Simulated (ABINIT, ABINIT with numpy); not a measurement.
# Zero-point renormalisation of the gap of BN (scaled on purpose to 1.08 of the tabulated volume) by perturbation theory, part 3 of 3

Aim: the zero-point and thermal shift of the gap of BN (scaled on purpose to 1.08 of the tabulated volume) in non-adiabatic Allen–Heine–Cardona theory.

ABINIT 10.8.3; DFT LDA, scalar-relativistic, plane waves, PseudoDojo norm-conserving pseudopotentials.

So far. Step 6 (Self-energy, k-mesh 8×8×8, fine mesh 8×8×8): On the mass shell the zero-point shift moves by +179 meV from the mesh before. Step 7 (The electron–phonon self-energy, k-mesh 16×16×16, fine …): On the mass shell the zero-point shift moves by +41 meV from the mesh before.

### Step 9. Self-energy, k-mesh 24×24×24, fine mesh 24×24×24

A denser mesh for the sum, with the potentials interpolated from the coarse one.

The input, eph_q24.abi:

```
# electron-phonon self-energy
optdriver 7
eph_task 4
getddb_filepath "merged_DDB"
getdvdb_filepath "merged_DVDB"
getwfk_filepath "nscf24_14o_WFK"
getpot_filepath "gso_POT"
ddb_ngqpt 4 4 4
eph_ngqpt_fine 24 24 24
eph_stern 1
eph_intmeth 1
zcut 0.01 eV
tmesh 0.0 100.0 9
gw_qprange 0
symsigma 1
eph_frohl_ntheta 12
nfreqsp 241
freqspmax 2.4 eV
prtphdos 0
mixprec 1
boxcutmin 1.1
tolwfr 1.0d-14

# basis, mesh and filling
ecut 42.0
ngkpt 24 24 24
nshiftk 1
shiftk 0.0 0.0 0.0
istwfk *1
occopt 1
nband 14
nstep 100
diemac 9.0
prtebands 0
prtgsr 0

# cell and atoms
acell 3*1.0 Angstrom
rprim 
    -1.860112861 0.0 1.860112861
    0.0 1.860112861 1.860112861
    -1.860112861 1.860112861 0.0
ntypat 2
znucl 5 7
natom 2
typat 1 2
xred 
    0.0 0.0 0.0
    0.75 0.75 0.75
pp_dirpath "./pseudo"
pseudos "B.upf, N.upf"
```

Command:

```
$ OMP_NUM_THREADS=1 mpirun -n 5 abinit eph_q24.abi > eph_q24.log
```

The program printed:

```text
- input  file    -> eph_q24.abi
- output file    -> eph_q24.abo
- root for input  files -> eph_q24i
- root for output files -> eph_q24o

 Symmetries : space group F-4 3 m (#216); Bravais cF (face-center cubic)
================================================================================
 Values of the parameters that define the memory need of the present run
     intxc =       0    ionmov =       0      iscf =       7    lmnmax =       4
     lnmax =       4     mgfft =      16  mpssoang =       2    mqgrid =    3001
[...]
tolwfr      1.00000000E-14
            tmesh      0.00000000E+00  1.00000000E+02  9.00000000E+00
            typat      1  2
           xangst      0.0000000000E+00  0.0000000000E+00  0.0000000000E+00
[...]
xcart      0.0000000000E+00  0.0000000000E+00  0.0000000000E+00
                      -5.2726558059E+00  5.2726558059E+00  5.2726558059E+00
             xred      0.0000000000E+00  0.0000000000E+00  0.0000000000E+00
                       7.5000000000E-01  7.5000000000E-01  7.5000000000E-01
             zcut      3.67493222E-04 Hartree
            znucl        5.00000    7.00000

================================================================================
```

Elapsed: 65 s, on 5 MPI ranks of Intel Xeon at 2.80GHz (Skylake/Cascade Lake), shared host; peak memory 0.19 GiB; 5.3 min of CPU time.

Bands 1 to 4 are filled; E_QP and Z are left blank where the level sits near a pole and the linearised equation fails. Self energy, by row:

```
T (K)   k1   k2  k3  band  E_KS (eV)  E_QP (eV)  E_QP - E_KS (eV)  Re Sigma(E_KS) (eV)  Im Sigma(E_KS) (eV)      Z  Fan-Migdal (eV)  Debye-Waller (eV)
    0    0    0   0     2      6.921      7.077             0.156                0.202               -0.003  0.769           -2.353              2.555
    0    0    0   0     3      6.921      7.077             0.156                0.202               -0.003  0.769           -2.353              2.555
    0    0    0   0     4      6.921      7.077             0.156                0.202               -0.003  0.769           -2.353              2.555
    0    0    0   0     5      15.25          -                 -               -0.359               -0.274      -            -1.99              1.631
    0    0    0   0     6      15.25          -                 -               -0.359               -0.274      -            -1.99              1.631
    0    0    0   0     7      15.25          -                 -               -0.359               -0.274      -            -1.99              1.631
  300    0    0   0     2      6.921      7.078             0.157                0.208               -0.004  0.754            -2.87              3.078
  300    0    0   0     3      6.921      7.078             0.157                0.208               -0.004  0.754            -2.87              3.078
  300    0    0   0     4      6.921      7.078             0.157                0.208               -0.004  0.754            -2.87              3.078
  300    0    0   0     5      15.25          -                 -               -0.381               -0.293      -           -2.306              1.925
  300    0    0   0     6      15.25          -                 -               -0.381               -0.293      -           -2.306              1.925
  300    0    0   0     7      15.25          -                 -               -0.381               -0.293      -           -2.306              1.925
  600    0    0   0     2      6.921      7.086             0.165                0.248               -0.016  0.664           -4.271              4.519
  600    0    0   0     3      6.921      7.086             0.165                0.248               -0.016  0.664           -4.271              4.519
  600    0    0   0     4      6.921      7.086             0.165                0.248               -0.016  0.664           -4.271              4.519
  600    0    0   0     5      15.25          -                 -               -0.478               -0.377      -           -3.246              2.768
  600    0    0   0     6      15.25          -                 -               -0.478               -0.377      -           -3.246              2.768
  600    0    0   0     7      15.25          -                 -               -0.478               -0.377      -           -3.246              2.768
    0  0.5  0.5   0     3      2.398          -                 -                0.068                -0.27      -           -1.687              1.755
    0  0.5  0.5   0     4      2.398          -                 -                0.068                -0.27      -           -1.687              1.755
    0  0.5  0.5   0     5      11.22      11.04            -0.183               -0.212               -0.002  0.865           -0.617              0.405
  300  0.5  0.5   0     3      2.398          -                 -                 0.07               -0.281      -           -2.037              2.107
  300  0.5  0.5   0     4      2.398          -                 -                 0.07               -0.281      -           -2.037              2.107
  300  0.5  0.5   0     5      11.22      11.02            -0.198               -0.219               -0.003  0.904           -0.697              0.478
  600  0.5  0.5   0     3      2.398          -                 -                0.062               -0.331      -            -3.02              3.082
  600  0.5  0.5   0     4      2.398          -                 -                0.062               -0.331      -            -3.02              3.082
  600  0.5  0.5   0     5      11.22          -                 -               -0.259               -0.021      -           -0.947              0.687
```

Non-adiabatic Allen-Heine-Cardona theory, fixed cell. Shift of the fundamental gap, on the mass shell against temperature:

```
temperature (K)  shift of the fundamental gap, on the mass shell (meV)
              0                                                   -414
            100                                                   -414
            200                                                   -418
            300                                                   -427
            400                                                   -447
            500                                                   -474
            600                                                   -507
            700                                                   -544
            800                                                   -586
```

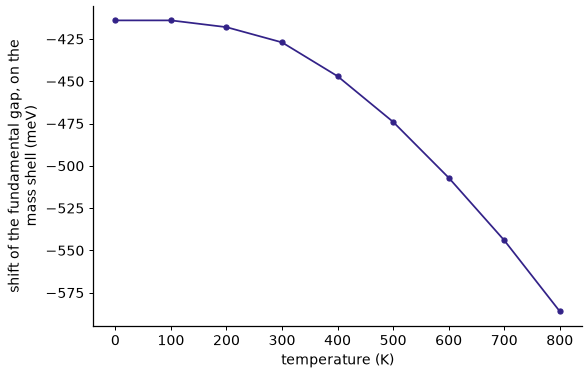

Shift of the fundamental gap, on the mass shell, plotted against temperature.

On the mass shell the zero-point shift moves by +5 meV from the mesh before.

### Step 10. Self-energy on 24×24×24, no Fröhlich term, k-mesh 24×24×24, fine mesh 24×24×24

eph_q24-nofrohl.abi, as its differences from eph_q24.abi of step 9:

```diff
@@ -15,3 +15,3 @@
 symsigma 1
-eph_frohl_ntheta 12
+eph_frohl_ntheta 0
 nfreqsp 241
```

Command:

```
$ OMP_NUM_THREADS=1 mpirun -n 5 abinit eph_q24-nofrohl.abi > eph_q24-nofrohl.log
```

The program printed:

```text
- input  file    -> eph_q24-nofrohl.abi
- output file    -> eph_q24-nofrohl.abo
- root for input  files -> eph_q24-nofrohli
- root for output files -> eph_q24-nofrohlo

 Symmetries : space group F-4 3 m (#216); Bravais cF (face-center cubic)
================================================================================
 Values of the parameters that define the memory need of the present run
     intxc =       0    ionmov =       0      iscf =       7    lmnmax =       4
     lnmax =       4     mgfft =      16  mpssoang =       2    mqgrid =    3001
[...]
tolwfr      1.00000000E-14
            tmesh      0.00000000E+00  1.00000000E+02  9.00000000E+00
            typat      1  2
           xangst      0.0000000000E+00  0.0000000000E+00  0.0000000000E+00
[...]
xcart      0.0000000000E+00  0.0000000000E+00  0.0000000000E+00
                      -5.2726558059E+00  5.2726558059E+00  5.2726558059E+00
             xred      0.0000000000E+00  0.0000000000E+00  0.0000000000E+00
                       7.5000000000E-01  7.5000000000E-01  7.5000000000E-01
             zcut      3.67493222E-04 Hartree
            znucl        5.00000    7.00000

================================================================================
```

Elapsed: 74 s, on 5 MPI ranks; peak memory 0.19 GiB; 5.7 min of CPU time.

Numbers from this step:

- zero-point shift, linearised: -297 meV
- zero-point shift on the mass shell: -364 meV
- valence shift: 177 meV, on the mass shell, 0 K
- conduction shift: -187 meV, on the mass shell, 0 K
- gap shift at 300 K: -377 meV

Bands 1 to 4 are filled; E_QP and Z are left blank where the level sits near a pole and the linearised equation fails. Self energy, by row:

```
T (K)   k1   k2  k3  band  E_KS (eV)  E_QP (eV)  E_QP - E_KS (eV)  Re Sigma(E_KS) (eV)  Im Sigma(E_KS) (eV)      Z  Fan-Migdal (eV)  Debye-Waller (eV)
    0    0    0   0     2      6.921      7.058             0.136                0.177               -0.003  0.769           -2.378              2.555
    0    0    0   0     3      6.921      7.058             0.136                0.177               -0.003  0.769           -2.378              2.555
    0    0    0   0     4      6.921      7.058             0.136                0.177               -0.003  0.769           -2.378              2.555
    0    0    0   0     5      15.25          -                 -               -0.334               -0.274      -           -1.965              1.631
    0    0    0   0     6      15.25          -                 -               -0.334               -0.274      -           -1.965              1.631
    0    0    0   0     7      15.25          -                 -               -0.334               -0.274      -           -1.965              1.631
  300    0    0   0     2      6.921      7.059             0.138                0.183               -0.004  0.754           -2.895              3.078
  300    0    0   0     3      6.921      7.059             0.138                0.183               -0.004  0.754           -2.895              3.078
  300    0    0   0     4      6.921      7.059             0.138                0.183               -0.004  0.754           -2.895              3.078
  300    0    0   0     5      15.25          -                 -               -0.356               -0.293      -           -2.281              1.925
  300    0    0   0     6      15.25          -                 -               -0.356               -0.293      -           -2.281              1.925
  300    0    0   0     7      15.25          -                 -               -0.356               -0.293      -           -2.281              1.925
  600    0    0   0     2      6.921      7.069             0.148                0.223               -0.017  0.664           -4.296              4.519
  600    0    0   0     3      6.921      7.069             0.148                0.223               -0.017  0.664           -4.296              4.519
  600    0    0   0     4      6.921      7.069             0.148                0.223               -0.017  0.664           -4.296              4.519
  600    0    0   0     5      15.25          -                 -               -0.453               -0.377      -           -3.221              2.768
  600    0    0   0     6      15.25          -                 -               -0.453               -0.377      -           -3.221              2.768
  600    0    0   0     7      15.25          -                 -               -0.453               -0.377      -           -3.221              2.768
    0  0.5  0.5   0     3      2.398          -                 -                0.043                -0.27      -           -1.712              1.755
    0  0.5  0.5   0     4      2.398          -                 -                0.043                -0.27      -           -1.712              1.755
    0  0.5  0.5   0     5      11.22      11.06            -0.161               -0.187               -0.002  0.865           -0.592              0.405
  300  0.5  0.5   0     3      2.398          -                 -                0.044               -0.281      -           -2.062              2.107
  300  0.5  0.5   0     4      2.398          -                 -                0.044               -0.281      -           -2.062              2.107
  300  0.5  0.5   0     5      11.22      11.04            -0.175               -0.194               -0.003  0.904           -0.672              0.478
  600  0.5  0.5   0     3      2.398          -                 -                0.037               -0.331      -           -3.045              3.082
  600  0.5  0.5   0     4      2.398          -                 -                0.037               -0.331      -           -3.045              3.082
  600  0.5  0.5   0     5      11.22          -                 -               -0.234               -0.021      -           -0.921              0.687
```

Non-adiabatic Allen-Heine-Cardona theory, fixed cell. The shift of the fundamental gap, on the mass shell by temperature:

```
temperature (K)  shift of the fundamental gap, on the mass shell (meV)
              0                                                   -364
            100                                                   -364
            200                                                   -368
            300                                                   -377
            400                                                   -396
            500                                                   -424
            600                                                   -457
            700                                                   -494
            800                                                   -535
```

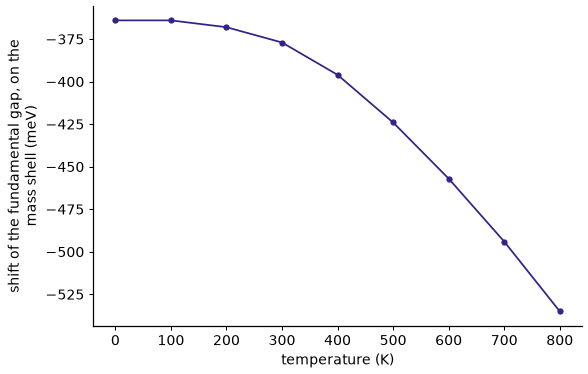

Shift of the fundamental gap, on the mass shell against temperature.

This run: without the analytic Froehlich term at the zone centre.

The two runs compared:

```
                                      quantity  this run  reference run on the same mesh  difference
      zero-point shift on the mass shell (meV)      -364                            -414          50
   valence shift (meV, on the mass shell, 0 K)       177                             202         -25
conduction shift (meV, on the mass shell, 0 K)      -187                            -212          25
                      gap shift at 300 K (meV)      -377                            -427          50
```

The two runs differ clearly in the valence shift: 177 meV, on the mass shell, 0 K against 202 meV, on the mass shell, 0 K.

### Step 11. Convergence with the mesh

This step: DFT LDA, scalar-relativistic, plane waves, PseudoDojo norm-conserving pseudopotentials (ABINIT with numpy post-processing).

Hardware: a CPU of Intel Xeon at 2.80GHz (Skylake/Cascade Lake), shared host.

Fundamental gap on each mesh; potentials interpolated from the coarse mesh. Series, by row:

```
mesh of the sum  Kohn-Sham gap (eV)  zero-point shift, linearised quasiparticle equation (meV)  zero-point shift on the mass shell (meV)  the same without the Froehlich term at the zone centre (meV)  shift at 300 K on the mass shell (meV)  CPU time with the phonons (s)
          4x4x4               4.299                                                       -391                                      -639                                                          -392                                    -649                           3317
          8x8x8               4.299                                                       -394                                      -460                                                          -315                                    -472                           3347
       16x16x16               4.299                                                       -355                                      -419                                                          -344                                    -431                           3490
       24x24x24               4.299                                                       -339                                      -414                                                          -364                                    -427                           3893
```

### Step 12. What came out

| Quantity | Value |
| --- | --- |
| Kohn–Sham gap | 4.30 eV |
| zero-point shift of the gap, 4×4×4 wavevectors | -639 meV on the mass shell, -391 meV linearised |
| zero-point shift of the gap, 8×8×8 wavevectors | -460 meV on the mass shell, -394 meV linearised |
| zero-point shift of the gap, 16×16×16 wavevectors | -419 meV on the mass shell, -355 meV linearised |
| zero-point shift of the gap, 24×24×24 wavevectors | -414 meV on the mass shell, -339 meV linearised |
| shift at 300 K, densest mesh | -427 meV |

Zero-point motion shifts the gap of BN (scaled on purpose to 1.08 of the tabulated volume) by -414 meV on the densest mesh, 10 % of the Kohn–Sham gap, and heating to 300 K adds -13 meV. The cell is of space group F-43m, at a pressure of -37 GPa at this level. On the densest mesh the valence top moves by +202 meV and the conduction bottom by -212 meV at 0 K. The last refinement of the mesh changed the shift by +5 meV, which is small against the shift. The Fröhlich pole makes the plain sum converge as a + b/N at large N. The last two meshes, N = 16 and 24, extrapolate to a = -404 meV, against -414 meV with the analytic term on the densest mesh; coarser meshes do not yet follow the law. Without the analytic Fröhlich term at the zone centre the densest mesh gives -364 meV against -414 meV with it. The difference is the size of the analytic term on this mesh. Thermal expansion and anharmonic terms are left out, and cutoffs and meshes are modest. On the mass shell means the self-energy taken at the Kohn–Sham level; linearised means that value times the weight Z.

[Launcher and loader lines and one remark on files are left out of these logs.]

[Logs are printed without paths, hosts, clocks, repeated set-up lines and the standing remarks that a program may print on its own settings, such as how far it seeks lower states.]

[Hosts, paths, dates, database ids (printed as entryN), source tags and the programs' standing remarks are cut or masked in the printed files.]
